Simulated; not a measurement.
**Ca: a listed cell, distorted in several ways**

A set of self-consistent runs on Ca under further strains and shifts, swapped elements, other functionals, to map its energy surface near the listed cell.

Computed with an electronic-structure code (DFT PBEsol, scalar-relativistic, plane waves, PAW, unless a step's input says otherwise).

## Step 1: Starting point

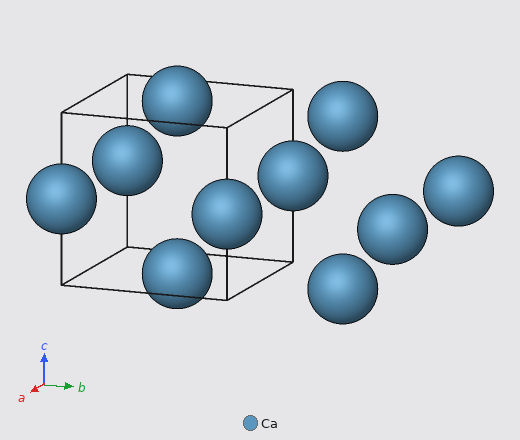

Start, viewed slightly off an axis; calcium blue. 1×2×1 cells are drawn. Atoms on the faces are drawn again on the opposite ones. The cell drawn here is the conventional one.

Coordinates:

```xyz
1
Lattice="-2.2052 2.2052 2.1961 2.2052 -2.2052 2.1961 2.2052 2.2052 -2.1961" Properties=species:S:1:pos:R:3 pbc="T T T"
Ca    0.0000    0.0000    2.1961
```

The structure comes from the Materials Project (structure only).

## Step 2: Another functional, on a distorted cell: r2SCAN

What differs from the listed cell: strain xx, yy, zz, yz, xz, xy = -4.1, -4.1, +4.9, +0.0, +0.0, +0.0 %.

The input, input.yaml:

```yaml
crystal:
  lattice:
    - [-2.1157838448, 2.1157838448, 2.3047126874]
    - [2.1157838448, -2.1157838448, 2.3047126874]
    - [2.1157838448, 2.1157838448, -2.3047126874]
  atoms:
    - { symbol: Ca, position: [0.5, 0.5, 0.0] }
basis:
  ecutwfc: 500
kpoints:
  mp_grid: { grid: [14, 14, 14] }
hamiltonian:
  xc: r2scan
scf:
  occupations: { method: gaussian, width: 0.1 }
output:
  forces: true
  stress: true
  eigenvalues: true
  write_density: true
  write_potential: true
  elf: true
  volumetric_format: npy
```

Launch:

```
> dft run input.yaml --threads 1 --pin off --max-ram 1331MiB --backend cpu --events-out ev --progress --plain --runs-dir out
```

Output, shortened:

```text
Warning: RAYON_NUM_THREADS=1 ignored (pool sized by the plan → 1); use --threads N
[...]
Pseudopotentials: kind: paw
Pseudopotential: Ca, paw, valence charge 10, recommended cutoff 500 eV (meta_gga), Ca.paw
Functional definition: r2SCAN
[...]
Crystal: 1 atoms, lattice volume = 41.269 Å³
Basis set: ecut = 500 eV, 1041 PW (Γ), exchange–correlation on 120×120×120 points (64 copies of the dense FFT grid, shifted against one another)
Bands: 9, of which v1, the nominal top of the filled ones, is band 5 counted from 1 (4 counted from 0)
Symmetry: 16 space group operations
Space group: I4/mmm (ITA 139), of the structure as read, at distance tolerance 3.5e-5 Å
k-points: 244 of 2744
[...]
SCF iter   1: F=—  HF=-1821.638484 eV  |F-HF|=—  |Δ(HF+E_count)|=         —  Δρ=4.78e-3  dr2=9.98e-3  dr2_τ=1.22e-3  ethr=1.77e-3  ⟨swp⟩=5.9  Hψ=17903  notcnv=0
[...]
SCF iter   6: F=-1821.657957 eV  HF=-1821.657957 eV  |F-HF|=6.35e-9  |Δ(HF+E_count)|=   4.07e-7  Δρ=4.41e-6  dr2=5.47e-9  dr2_τ=8.77e-10  ethr=1.00e-9  ⟨swp⟩=8.6  Hψ=15206  notcnv=0
[...]
SCF converged after 6 iterations
Free energy (F): -1821.657957 eV
[...]
E sigma→0 (E₀):  -1821.654588 eV
Entropy (-TS):   -0.006739 eV (-6.739 meV/atom)
Fermi energy:    5.166583 eV
[...]
--- Forces (eV/Å), atoms counted from 1 ---
  atom   1  Ca     0.00000000    -0.00000000    -0.00000000
[...]
--- Stress (GPa, compression-positive) ---
        0.770925       0.000000       0.000000
        0.000000       0.770925       0.000000
        0.000000       0.000000       1.068771
  P = ⅓ Tr σ = 0.8702 GPa (8.702 kbar)
--- Band table (eV; the first three rows and the last of 244) ---
  k-point 0: bands = ["-38.6123", "-18.6356", "-18.6356", "-18.6241", "0.8054", "7.7652", "7.7652", "8.1515", "8.7156"]
[...]
```

It took 13 s on 1 thread of an Arm CPU, shared host; peak memory 0.49 GiB.

Axes a, b and c in the maps are those of this run's conventional cell (a, b, c = 4.232, 4.232, 4.609 Å).

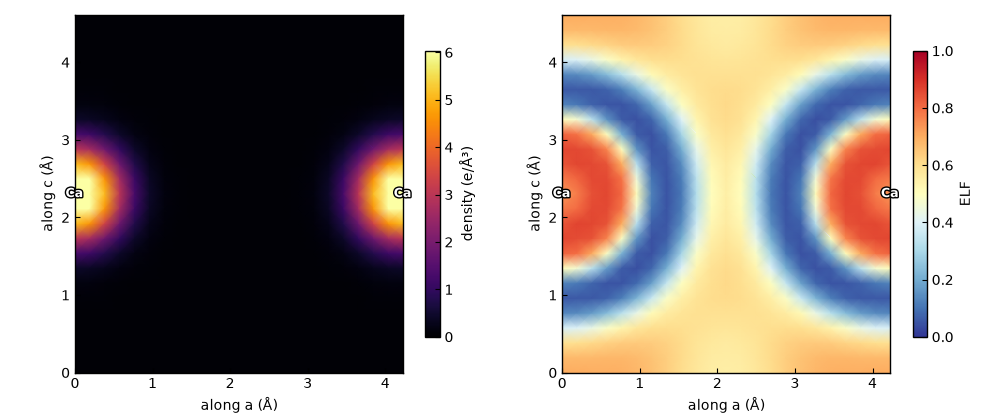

Density (left) and ELF (right) in a lattice plane of the grid's cell (edges 4.23 and 4.61 Å, at 0.000 of the third edge), which holds Ca. Only atoms in the plane are labelled; the density scale stops at 6.03 e/Å³. Both are smooth fields of the valence electrons: close to the nuclei they are not physical.

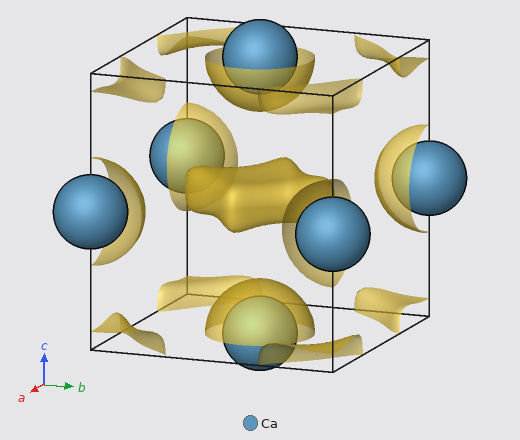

Surface of ELF = 0.64, drawn in one cell.

The highest ELF values outside the cores: 0.70 between the atoms, 2.3 Å from Ca.

## Step 3: Changed: ecutrho_ratio 12, n_extra_bands 1, accuracy medium

Edit input.yaml of step 2 so:

```diff
@@ -9,2 +9,3 @@
   ecutwfc: 500
+  ecutrho_ratio: 12
 kpoints:
@@ -15,9 +16,7 @@
   occupations: { method: gaussian, width: 0.1 }
+  n_extra_bands: 1
 output:
   forces: true
+  eigenvalues: true
   stress: true
-  eigenvalues: true
-  write_density: true
-  write_potential: true
-  elf: true
-  volumetric_format: npy
+accuracy: medium
```

Launch:

```
> dft run input.yaml --threads 1 --pin off --max-ram 1331MiB --backend cpu --events-out ev --progress --plain --runs-dir out
```

Output, shortened:

```text
Warning: RAYON_NUM_THREADS=1 ignored (pool sized by the plan → 1); use --threads N
scf.n_extra_bands = 1 over 5 filled bands (N_el = 10.0): the run solves 6 bands
[...]
[... 3 set-up lines as earlier in the session ...]
[...]
Crystal: 1 atoms, lattice volume = 41.269 Å³
Basis set: ecut = 500 eV, 1041 PW (Γ), exchange–correlation on 192×192×192 points (64 copies of the dense FFT grid, shifted against one another)
Bands: 6, of which v1, the nominal top of the filled ones, is band 5 counted from 1 (4 counted from 0)
[... 2 set-up lines as earlier in the session ...]
k-points: 244 of 2744
[...]
SCF iter   1: F=—  HF=-1821.638803 eV  |F-HF|=—  |Δ(HF+E_count)|=         —  Δρ=4.77e-3  dr2=9.94e-3  dr2_τ=1.22e-3  ethr=1.77e-3  ⟨swp⟩=4.6  Hψ=13328  notcnv=0
[...]
SCF iter   6: F=-1821.657957 eV  HF=-1821.657957 eV  |F-HF|=4.60e-9  |Δ(HF+E_count)|=   3.66e-7  Δρ=4.62e-6  dr2=5.26e-9  dr2_τ=1.04e-9  ethr=1.00e-9  ⟨swp⟩=4.9  Hψ=9103  notcnv=0
[...]
SCF converged after 6 iterations
Free energy (F): -1821.657957 eV
[...]
E sigma→0 (E₀):  -1821.654588 eV
Entropy (-TS):   -0.006739 eV (-6.739 meV/atom)
Fermi energy:    5.166591 eV
[...]
--- Forces (eV/Å), atoms counted from 1 ---
  atom   1  Ca     0.00000000     0.00000000    -0.00000000
[...]
--- Stress (GPa, compression-positive) ---
        0.770881      -0.000000      -0.000000
       -0.000000       0.770881      -0.000000
       -0.000000      -0.000000       1.068722
  P = ⅓ Tr σ = 0.8702 GPa (8.702 kbar)
--- Band table (eV; the first three rows and the last of 244) ---
  k-point 0: bands = ["-38.6123", "-18.6356", "-18.6356", "-18.6240", "0.8054", "7.7652"]
[...]
```

Wall time 12 s (1 thread of an Arm CPU, shared host); peak memory 0.89 GiB.

```tsv
run	ending	energy change	pressure (GPa)	gap (eV)	force (eV/Å)	cycles	time
step 2	converged	0	0.9	0.00	0.00	6	13 s
variant	converged	0.0 meV/atom	0.9	0.00	0.00	6	12 s
```

Changing the numerical grids, band count and accuracy level hardly moves the energy: 0.0 meV/atom.

## Step 4: Substitution of an element, cell strained: Ca → Be, first probe

Against the listed cell: Be takes all sites of Ca, and lengths are scaled by 0.727 as a first guess of the size; strain xx, yy, zz, yz, xz, xy = +1.4, +1.4, +1.4, +0.0, +0.0, +0.0 %.

The input, input.yaml:

```yaml
crystal:
  lattice:
    - [-1.6258053578, 1.6258053578, 1.6191036119]
    - [1.6258053578, -1.6258053578, 1.6191036119]
    - [1.6258053578, 1.6258053578, -1.6191036119]
  atoms:
    - { symbol: Be, position: [0.5, 0.5, 0.0] }
basis:
  ecutwfc: 420
kpoints:
  mp_grid: { grid: [8, 8, 8] }
hamiltonian:
  xc: pbesol
scf:
  occupations: { method: gaussian, width: 0.1 }
output:
  forces: true
  stress: true
  eigenvalues: true
```

Launch:

```
> dft run input.yaml --threads 1 --pin off --max-ram 1331MiB --backend cpu --events-out ev --progress --plain --runs-dir out
```

Output, shortened:

```text
Warning: RAYON_NUM_THREADS=1 ignored (pool sized by the plan → 1); use --threads N
[...]
[... 1 set-up line as earlier in the session ...]
Pseudopotential: Be, paw, valence charge 2, recommended cutoff 420 eV (normal), Be.paw
Functional definition: PBEsol
[...]
Crystal: 1 atoms, lattice volume = 17.119 Å³
Basis set: ecut = 420 eV, 321 PW (Γ), exchange–correlation on 40×40×40 points (8 copies of the dense FFT grid, shifted against one another)
Bands: 5, of which v1, the nominal top of the filled ones, is band 1 counted from 1 (0 counted from 0)
[... 1 set-up line as earlier in the session ...]
Space group: I4/mmm (ITA 139), of the structure as read, at distance tolerance 2.6e-5 Å
k-points: 59 of 512
[...]
SCF iter   1: F=—  HF=-88.980166 eV  |F-HF|=—  |Δ(HF+E_count)|=         —  Δρ=6.58e-4  dr2=5.06e-5  ethr=1.77e-3  ⟨swp⟩=4.9  Hψ=2854  notcnv=0
[...]
SCF iter   6: F=-88.980116 eV  HF=-88.980116 eV  |F-HF|=0.00e0  |Δ(HF+E_count)|=  1.75e-12  Δρ=4.90e-9  dr2=1.95e-15  ethr=1.00e-12  ⟨swp⟩=1.0  Hψ=748  notcnv=0
[...]
SCF converged after 6 iterations
Free energy (F): -88.980116 eV
[...]
E sigma→0 (E₀):  -88.979471 eV
Entropy (-TS):   -0.001290 eV (-1.290 meV/atom)
Fermi energy:    2.586024 eV
[...]
--- Forces (eV/Å), atoms counted from 1 ---
  atom   1  Be     0.00000000     0.00000000    -0.00000000
[...]
--- Stress (GPa, compression-positive) ---
      -24.361726      -0.000000      -0.000000
       -0.000000     -24.361726       0.000000
        0.000000      -0.000000     -24.363483
  P = ⅓ Tr σ = -24.3623 GPa (-243.623 kbar)
--- Band table (eV; the first three rows and the last of 59) ---
  k-point 0: bands = ["-4.9114", "13.1255", "13.1255", "13.1406", "21.9475"]
[...]
```

It took 0.45 s on 1 thread of an Arm CPU, shared host; peak memory 0.24 GiB.

## Step 5: Substitution of an element, cell strained: Ca → Be

Edit input.yaml of step 4 so:

```diff
@@ -10,3 +10,3 @@
 kpoints:
-  mp_grid: { grid: [8, 8, 8] }
+  mp_grid: { grid: [18, 18, 18] }
 hamiltonian:
```

Launch:

```
> dft run input.yaml --threads 1 --pin off --max-ram 1331MiB --backend cpu --events-out ev --progress --plain --runs-dir out
```

Output, shortened:

```text
Warning: RAYON_NUM_THREADS=1 ignored (pool sized by the plan → 1); use --threads N
[...]
[... 3 set-up lines as earlier in the session ...]
[...]
Crystal: 1 atoms, lattice volume = 17.119 Å³
Basis set: ecut = 420 eV, 321 PW (Γ), exchange–correlation on 40×40×40 points (8 copies of the dense FFT grid, shifted against one another)
Bands: 5, of which v1, the nominal top of the filled ones, is band 1 counted from 1 (0 counted from 0)
[... 2 set-up lines as earlier in the session ...]
k-points: 480 of 5832
[...]
SCF iter   1: F=—  HF=-88.973674 eV  |F-HF|=—  |Δ(HF+E_count)|=         —  Δρ=6.60e-4  dr2=5.15e-5  ethr=1.77e-3  ⟨swp⟩=5.0  Hψ=23315  notcnv=0
[...]
SCF iter   6: F=-88.973612 eV  HF=-88.973612 eV  |F-HF|=0.00e0  |Δ(HF+E_count)|=  1.53e-12  Δρ=3.56e-9  dr2=8.30e-16  ethr=1.00e-12  ⟨swp⟩=1.0  Hψ=5984  notcnv=0
[...]
SCF converged after 6 iterations
Free energy (F): -88.973612 eV
[...]
E sigma→0 (E₀):  -88.972441 eV
Entropy (-TS):   -0.002343 eV (-2.343 meV/atom)
Fermi energy:    2.573331 eV
[...]
--- Forces (eV/Å), atoms counted from 1 ---
  atom   1  Be    -0.00000000     0.00000000    -0.00000000
[...]
--- Stress (GPa, compression-positive) ---
      -24.202446       0.000000       0.000000
        0.000000     -24.202446      -0.000000
        0.000000      -0.000000     -24.523748
  P = ⅓ Tr σ = -24.3095 GPa (-243.095 kbar)
--- Band table (eV; the first three rows and the last of 480) ---
  k-point 0: bands = ["-4.9114", "13.1252", "13.1252", "13.1407", "21.9476"]
[...]
```

Wall time 2.2 s (1 thread of an Arm CPU, shared host); peak memory 0.32 GiB.

## Step 6: A change within a subgroup

Against the listed cell: strain xx, yy, zz, yz, xz, xy = -1.6, -1.6, -7.6, +2.3, -2.3, -2.1 %.

The input, input.yaml:

```yaml
crystal:
  lattice:
    - [-2.2668721539, 2.2668721539, 2.1312678764]
    - [2.165016349, -2.165016349, 1.9267130695]
    - [2.1743858603, 2.0725300554, -2.028990473]
  atoms:
    - { symbol: Ca, position: [0.5, 0.5, 0.0] }
basis:
  ecutwfc: 420
kpoints:
  mp_grid: { grid: [12, 12, 12] }
hamiltonian:
  xc: pbesol
scf:
  occupations: { method: gaussian, width: 0.1 }
output:
  forces: true
  stress: true
  eigenvalues: true
```

Launch:

```
> dft run input.yaml --threads 1 --pin off --max-ram 1331MiB --backend cpu --events-out ev --progress --plain --runs-dir out
```

Output, shortened:

```text
Warning: RAYON_NUM_THREADS=1 ignored (pool sized by the plan → 1); use --threads N
[...]
[... 1 set-up line as earlier in the session ...]
Pseudopotential: Ca, paw, valence charge 10, recommended cutoff 420 eV (normal), Ca.paw
[... 1 set-up line as earlier in the session ...]
[...]
Crystal: 1 atoms, lattice volume = 38.145 Å³
Basis set: ecut = 420 eV, 737 PW (Γ), exchange–correlation on 54×50×50 points (8 copies of the dense FFT grid, shifted against one another)
Bands: 9, of which v1, the nominal top of the filled ones, is band 5 counted from 1 (4 counted from 0)
Symmetry: 4 space group operations
Space group: C2/m (ITA 12), of the structure as read, at distance tolerance 3.4e-5 Å
k-points: 476 of 1728
[...]
SCF iter   1: F=—  HF=-1793.702563 eV  |F-HF|=—  |Δ(HF+E_count)|=         —  Δρ=2.56e-3  dr2=2.45e-3  ethr=1.77e-3  ⟨swp⟩=6.1  Hψ=35868  notcnv=0
[...]
SCF iter   6: F=-1793.701807 eV  HF=-1793.701807 eV  |F-HF|=2.68e-11  |Δ(HF+E_count)|=   6.06e-9  Δρ=2.05e-6  dr2=1.78e-9  ethr=3.99e-10  ⟨swp⟩=2.2  Hψ=13430  notcnv=0
[...]
SCF converged after 6 iterations
Free energy (F): -1793.701807 eV
[...]
E sigma→0 (E₀):  -1793.698405 eV
Entropy (-TS):   -0.006804 eV (-6.804 meV/atom)
Fermi energy:    5.643695 eV
[...]
--- Forces (eV/Å), atoms counted from 1 ---
  atom   1  Ca    -0.00000000     0.00000000    -0.00000000
[...]
--- Stress (GPa, compression-positive) ---
        1.045405       0.562607       0.660596
        0.562607       1.045405      -0.660596
        0.660596      -0.660596       1.246410
  P = ⅓ Tr σ = 1.1124 GPa (11.124 kbar)
--- Band table (eV; the first three rows and the last of 476) ---
  k-point 0: bands = ["-36.0137", "-16.9968", "-16.9855", "-16.9803", "1.4009", "7.7302", "8.0231", "8.4149", "9.0595"]
[...]
```

It took 7.1 s on 1 thread of an Arm CPU, shared host; peak memory 0.42 GiB.

## Step 7: Changing settings: n_extra_bands 4

Edit input.yaml of step 6 so:

```diff
@@ -15,5 +15,6 @@
   occupations: { method: gaussian, width: 0.1 }
+  n_extra_bands: 4
 output:
   forces: true
+  eigenvalues: true
   stress: true
-  eigenvalues: true
```

Launch:

```
> dft run input.yaml --threads 1 --pin off --max-ram 1331MiB --backend cpu --events-out ev --progress --plain --runs-dir out
```

Output, shortened:

```text
Warning: RAYON_NUM_THREADS=1 ignored (pool sized by the plan → 1); use --threads N
scf.n_extra_bands = 4 over 5 filled bands (N_el = 10.0): the run solves 9 bands
[...]
[... 3 set-up lines as earlier in the session ...]
[...]
Crystal: 1 atoms, lattice volume = 38.145 Å³
Basis set: ecut = 420 eV, 737 PW (Γ), exchange–correlation on 54×50×50 points (8 copies of the dense FFT grid, shifted against one another)
Bands: 9, of which v1, the nominal top of the filled ones, is band 5 counted from 1 (4 counted from 0)
[... 2 set-up lines as earlier in the session ...]
k-points: 476 of 1728
[...]
SCF iter   1: F=—  HF=-1793.702563 eV  |F-HF|=—  |Δ(HF+E_count)|=         —  Δρ=2.56e-3  dr2=2.45e-3  ethr=1.77e-3  ⟨swp⟩=6.1  Hψ=35868  notcnv=0
[...]
SCF iter   6: F=-1793.701807 eV  HF=-1793.701807 eV  |F-HF|=2.68e-11  |Δ(HF+E_count)|=   6.06e-9  Δρ=2.05e-6  dr2=1.78e-9  ethr=3.99e-10  ⟨swp⟩=2.2  Hψ=13430  notcnv=0
[...]
SCF converged after 6 iterations
Free energy (F): -1793.701807 eV
[...]
E sigma→0 (E₀):  -1793.698405 eV
Entropy (-TS):   -0.006804 eV (-6.804 meV/atom)
Fermi energy:    5.643695 eV
[...]
--- Forces (eV/Å), atoms counted from 1 ---
  atom   1  Ca    -0.00000000     0.00000000    -0.00000000
[...]
--- Stress (GPa, compression-positive) ---
        1.045405       0.562607       0.660596
        0.562607       1.045405      -0.660596
        0.660596      -0.660596       1.246410
  P = ⅓ Tr σ = 1.1124 GPa (11.124 kbar)
--- Band table (eV; the first three rows and the last of 476) ---
  k-point 0: bands = ["-36.0137", "-16.9968", "-16.9855", "-16.9803", "1.4009", "7.7302", "8.0231", "8.4149", "9.0595"]
[...]
```

Wall time 7.1 s (1 thread of an Arm CPU, shared host); peak memory 0.42 GiB.

```tsv
run	ending	energy change	pressure (GPa)	gap (eV)	force (eV/Å)	cycles	time
step 6	converged	0	1.1	0.00	0.00	6	7.1 s
variant	converged	0.0 meV/atom	1.1	0.00	0.00	6	7.1 s
```

The changed keys (n_extra_bands) make no visible difference here (energy 0.0 meV/atom).

## Step 8: A change within the space group

The change: strain xx, yy, zz, yz, xz, xy = -1.6, -1.6, -7.6, +0.0, +0.0, +0.0 %.

The input, input.yaml:

```yaml
crystal:
  lattice:
    - [-2.1703626661, 2.1703626661, 2.0296493074]
    - [2.1703626661, -2.1703626661, 2.0296493074]
    - [2.1703626661, 2.1703626661, -2.0296493074]
  atoms:
    - { symbol: Ca, position: [0.5, 0.5, 0.0] }
basis:
  ecutwfc: 420
kpoints:
  mp_grid: { grid: [14, 14, 14] }
hamiltonian:
  xc: pbesol
scf:
  occupations: { method: gaussian, width: 0.1 }
output:
  forces: true
  stress: true
  eigenvalues: true
```

Launch:

```
> dft run input.yaml --threads 1 --pin off --max-ram 1331MiB --backend cpu --events-out ev --progress --plain --runs-dir out
```

Output, shortened:

```text
Warning: RAYON_NUM_THREADS=1 ignored (pool sized by the plan → 1); use --threads N
[...]
[... 3 set-up lines as earlier in the session ...]
[...]
Crystal: 1 atoms, lattice volume = 38.242 Å³
Basis set: ecut = 420 eV, 743 PW (Γ), exchange–correlation on 50×50×50 points (8 copies of the dense FFT grid, shifted against one another)
Bands: 9, of which v1, the nominal top of the filled ones, is band 5 counted from 1 (4 counted from 0)
[... 1 set-up line as earlier in the session ...]
Space group: I4/mmm (ITA 139), of the structure as read, at distance tolerance 3.4e-5 Å
k-points: 244 of 2744
[...]
SCF iter   1: F=—  HF=-1793.714629 eV  |F-HF|=—  |Δ(HF+E_count)|=         —  Δρ=2.61e-3  dr2=2.51e-3  ethr=1.77e-3  ⟨swp⟩=6.1  Hψ=18217  notcnv=0
[...]
SCF iter   6: F=-1793.713860 eV  HF=-1793.713860 eV  |F-HF|=2.96e-10  |Δ(HF+E_count)|=   4.49e-9  Δρ=1.33e-6  dr2=4.00e-10  ethr=1.99e-10  ⟨swp⟩=2.0  Hψ=7056  notcnv=0
[...]
SCF converged after 6 iterations
Free energy (F): -1793.713860 eV
[...]
E sigma→0 (E₀):  -1793.710665 eV
Entropy (-TS):   -0.006390 eV (-6.390 meV/atom)
Fermi energy:    5.632881 eV
[...]
--- Forces (eV/Å), atoms counted from 1 ---
  atom   1  Ca     0.00000000    -0.00000000     0.00000000
[...]
--- Stress (GPa, compression-positive) ---
        1.017547      -0.000000       0.000000
       -0.000000       1.017547       0.000000
        0.000000       0.000000       1.093014
  P = ⅓ Tr σ = 1.0427 GPa (10.427 kbar)
--- Band table (eV; the first three rows and the last of 244) ---
  k-point 0: bands = ["-36.0241", "-17.0110", "-16.9954", "-16.9954", "1.3841", "7.8345", "8.1873", "8.1873", "8.9874"]
[...]
```

It took 3.7 s on 1 thread of an Arm CPU, shared host; peak memory 0.34 GiB.

[end of part 1 of 2]
